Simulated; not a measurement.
Single-point calculation of Nb

System: Nb (Im-3m, 1 atom in the cell).
Method: DFT, r2SCAN, dispersion d3bj, plane waves, PAW, no spin polarisation.

The structure derives from an entry of the Crystallography Open Database. Figures and captions count atoms from 1; the log counts them from 0 in places.

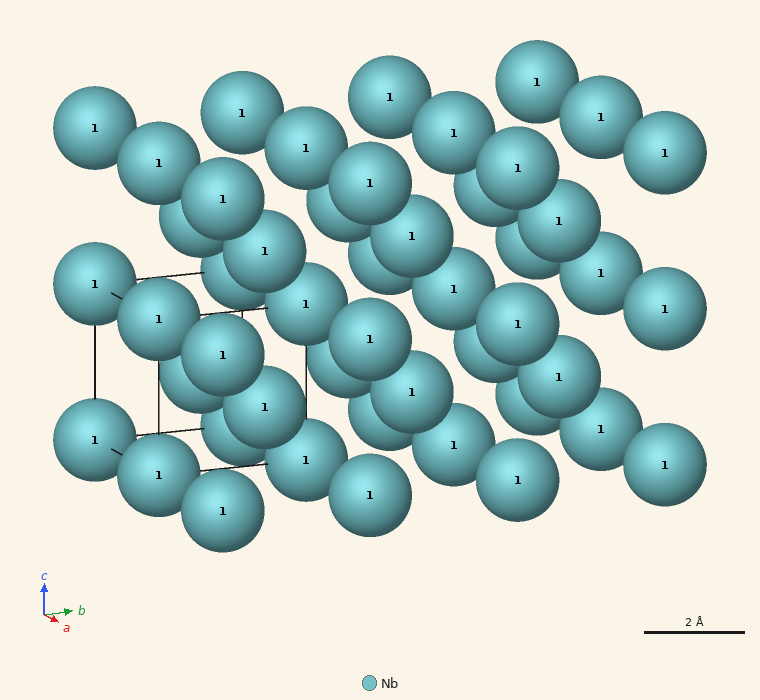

Fig. 1: The structure (spheres-only view of the cell 2 times as large as that of the calculation, set on its symmetry axes, repeated 2 × 3 × 2, seen slightly off an axis; atoms are numbered from 1 in the order of the input).

### Summary

| quantity | value |
| --- | --- |
| outcome | converged |
| space group (tolerance 0.01 Å) | Im-3m (229) |
| electrons treated | 13 |
| free energy | −4563.9654 eV |
| Fermi energy | 19.004 eV |
| gap on the k-point mesh | none (metallic) |
| pressure | 8.38 GPa |
| largest force (length of the vector) | under 0.001 eV/Å |
| hardware | 1 thread of Arm Neoverse V2, 24 GiB of memory available, shared host |
| wall time | 8 s |
| peak memory | 0.41 GiB |

Settings chosen away from the usual ones: scf.algorithm set to direct_min; hamiltonian.dispersion set to d3bj. Notes on the run: the dispersion correction has no parameters fitted for this combination and takes those fitted for r2SCAN with other terms. The cell is under a pressure of 8.4 GPa at this level, so it is not at its equilibrium volume.

### Input file
```yaml
crystal:
  lattice:
    - [-1.6185523516, 1.6185523516, 1.6185523516]
    - [1.6185523516, -1.6185523516, 1.6185523516]
    - [1.6185523516, 1.6185523516, -1.6185523516]
  atoms:
    - { symbol: Nb, position: [0.0, 0.0, 0.0] }
basis:
  ecutwfc: 500
kpoints:
  mp_grid: { grid: [18, 18, 18] }
hamiltonian:
  xc: r2scan
  dispersion: d3bj
scf:
  occupations: { method: gaussian, width: 0.1 }
  algorithm: direct_min
output:
  forces: true
  eigenvalues: true
  stress: true
```

Run as:
```bash
dft run input.yaml --threads 1 --pin off --max-ram 2560MiB --backend cpu --events-out ev --progress --plain --runs-dir out
```

### The program's output
```
Warning: the engine holds no damping parameters fitted to this dispersion correction and functional, so the run takes those fitted to r2scan beside the three-body term, which d3bj leaves out (hamiltonian.dispersion, under Limitations)
Engine: dft, aarch64-unknown-linux-gnu
Pseudopotentials: kind: paw
Pseudopotential: Nb, paw, valence charge 13, recommended cutoff 500 eV (meta_gga), Nb.paw
Functional definition: r2SCAN
  parameter k0 = 0.174
  parameter k1 = 0.065
  parameter a1 = 4.9479
  exchange = r2scan_x(k0 = k0, k1 = k1, a1 = a1)
  correlation = r2scan_c
Crystal: 1 atoms, lattice volume = 16.961 Å³
Basis set: ecut = 500 eV, 429 PW (Γ), exchange–correlation on 96×96×96 points (64 copies of the dense FFT grid, shifted against one another)
Bands: 11, of which v1, the nominal top of the filled ones, is band 7 counted from 1 (6 counted from 0)
Symmetry: 48 space group operations
Space group: Im-3m (ITA 229), of the structure as read, at distance tolerance 2.6e-5 Å
k-points: 195 of 5832
Non-local potential: Nb, projectors of the file, l = 0: 3, l = 1: 2, l = 2: 2, l = 3: 1
PAW form: soft (Blöchl's): semilocal exchange-correlation on the pseudo side does not see the compensation charge
PAW frozen core: Nb, regenerated for the run's functional (the file was generated under x = pbe(κ = 0.804, μ = 0.2195149727645171), c = pbe(β = 0.06672455060314922))
PAW one-centre angular grid: Nb, 590 points (default); XC on 160 Gauss nodes
Initial density: superposition of atomic densities (neutral atoms: chi_scale 0, normalization atom), corrected by the library's trained network
Initial wavefunctions: pseudopotential atomic-orbital guess
Functional: x = r2scan, c = r2scan; τ floored in thin density (d = 2e-4 eV/Å³)
SCF iter   1: F=—  HF=-4563.965694 eV  |F-HF|=—  |Δ(HF+E_count)|=         —  Δρ=1.06e-2  dr2=1.44e-2  dr2_τ=1.13e-2  ethr=1.77e-3  ⟨swp⟩=6.7  Hψ=8665  notcnv=0
preconditioner: auto → none  [metal: Δε(μ)=0.015 eV  Ē_g=8.523 eV  σ=0.100 eV  W_gap=0.09  n_scr=0 (ndim 8)  ℏωp=20.2 eV  f_vac=0.000  D(μ)=1.42/eV (n_scr^D=18)]
SCF iter   2: F=—  HF=-4563.966617 eV  |F-HF|=—  |Δ(HF+E_count)|=   9.24e-4  Δρ=4.35e-3  dr2=2.89e-3  dr2_τ=8.55e-4  ethr=1.11e-4  ⟨swp⟩=3.0  Hψ=5463  notcnv=0  defer=3
iter 3 solved again at ethr=7.53e-7 eV; its pass at ethr=2.23e-5 eV (dr2=9.79e-5 eV) is discarded
SCF iter   3: F=—  HF=-4563.965393 eV  |F-HF|=—  |Δ(HF+E_count)|=   1.22e-3  Δρ=7.20e-4  dr2=1.03e-4  dr2_τ=7.98e-6  ethr=7.53e-7  ⟨swp⟩=2.0  Hψ=7026  notcnv=0  defer=1
SCF iter   4: F=-4563.965363 eV  HF=-4563.965362 eV  |F-HF|=2.99e-8  |Δ(HF+E_count)|=   3.08e-5  Δρ=1.43e-5  dr2=1.05e-8  dr2_τ=7.19e-9  ethr=7.53e-7  ⟨swp⟩=2.0  Hψ=3431  notcnv=0  defer=1
the search or the solves at the SCF's close seem to have found levels that the self-consistency loop had missed (the run counts 3). By its estimate they hold under 1e-12 electrons; where the run keeps them, the occupations were computed again with them
SCF 1 converged in 4 iterations: F = -4563.965363 eV  dr2 = 1.05e-8
  Residual-converged pass: ⟨swp⟩=4.0  Hψ=5494  notcnv=0  max |occ|·‖R‖ = 6.7e-6 eV (tolerance 6.7e-6 eV)  dr2=1.22e-8  dr2_τ=1.52e-8  dr2_onsite=1.15e-9  max |Δocc| = 1.8e-8
  greatest PAW one-centre occupation: 1.000 electrons in one spin orbital (limit 2), on the Nb atom at site 0 (counted from 0), in its partial waves of l = 0
```

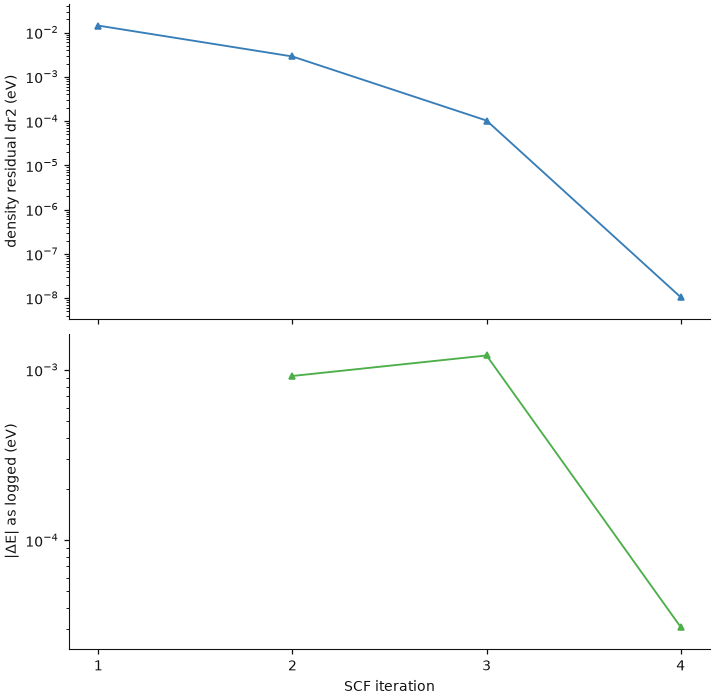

Fig. 2: Convergence of the self-consistent field: density residual dr2 and size of the energy change against the SCF iteration. The residual falls at every step.

```
SCF converged after 4 iterations
Stability not checked: this state was not tested for a lower state beside it, because a direct minimisation reached the state, and no test of it is asked (direct_minimisation; see scf.lower_state_search)
Free energy (F): -4563.965363 eV
Harris-Foulkes:  -4563.965362 eV  (|F-HF|=2.99e-8)
Internal energy: -4563.958238 eV  (E = F + TS)
E sigma→0 (E₀):  -4563.961800 eV
Entropy (-TS):   -0.007125 eV (-7.125 meV/atom)
Fermi energy:    19.003564 eV
--- Per-component energies (eV) ---
  E_band       = -61.516192
  E_kinetic    = 396.906153
  E_local      = -655.852077  (includes V_loc(G=0)·N_el)
  E_nonlocal   = 119.899516
  E_hartree    = 204.708398
  E_xc         = -170.628782
  E_vxc        = -238.266920  (∫ρ·V_xc dr)
  E_paw        = -3090.505598  (= ΣΔE_a)
  E_vpaw       = -108.660404  (= ΣTr[D̂ρ^β])
  E_aug_tail   = 0.000004  (compensation charges beyond the density's cutoff)
  E_vtau       = 15.041637  (kinetic-family band-sum trace: ∫τ·v_τ [+ j·A + Jᵃ·Aᵃ] dr)
  E_ewald      = -1367.923081
  E_disp       = -0.370339  (pairwise vdW)
  E_core_change = -0.192431  (= ΣΔE_core)
  E_smearing   = -0.007125  (= −TS)
  E_closure    = 0.000000  (closes the sum)
  Σ components = -4563.965363   (vs F -4563.965363, Δ=0.00e0)
--- Forces (eV/Å), atoms counted from 1 ---
  atom   1  Nb     0.00000000     0.00000000     0.00000000
  max |Σ_I F_I| component: 1.22e-30 eV/Å
--- Stress (GPa, compression-positive) ---
        8.378475       0.000000       0.000000
       -0.000000       8.378475       0.000000
        0.000000       0.000000       8.378475
  P = ⅓ Tr σ = 8.3785 GPa (83.785 kbar)
--- Band table (eV; the first three rows and the last of 195) ---
  k-point 0: bands = ["-37.0694", "-11.4593", "-11.4593", "-11.4593", "12.6627", "19.4266", "19.4266", "19.4266", "22.7512", "22.7512", "33.9135"]
  k-point 1: bands = ["-37.0594", "-11.5165", "-11.4762", "-11.4598", "12.8068", "19.3339", "19.4035", "19.5640", "22.6010", "22.7490", "34.0369"]
  k-point 2: bands = ["-37.0304", "-11.6793", "-11.5246", "-11.4615", "13.2176", "19.0786", "19.3083", "19.9711", "22.2846", "22.7510", "34.3472"]
  k-point 194: bands = ["-36.4921", "-12.6283", "-12.6283", "-12.6283", "14.7323", "14.7323", "25.2997", "25.2997", "25.2997", "29.0883", "29.0883"]
```

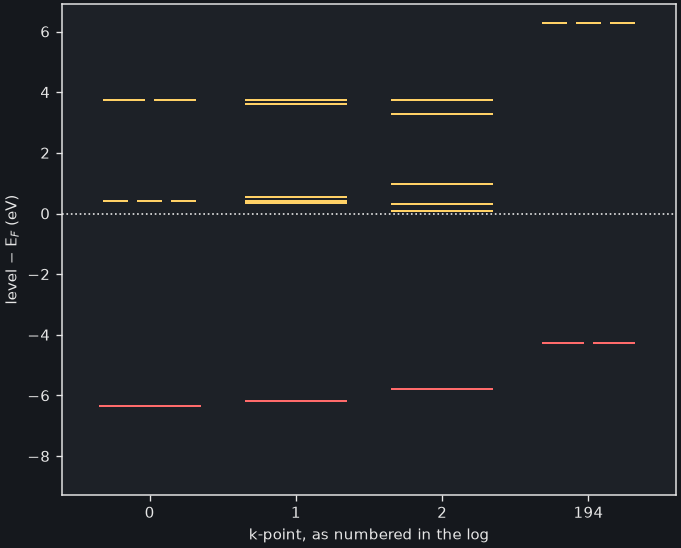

Fig. 3: Kohn–Sham levels near the Fermi level (dotted) at the few k-points that the log prints; levels within 0.02 eV of each other stand side by side. The system is metallic on the full mesh.
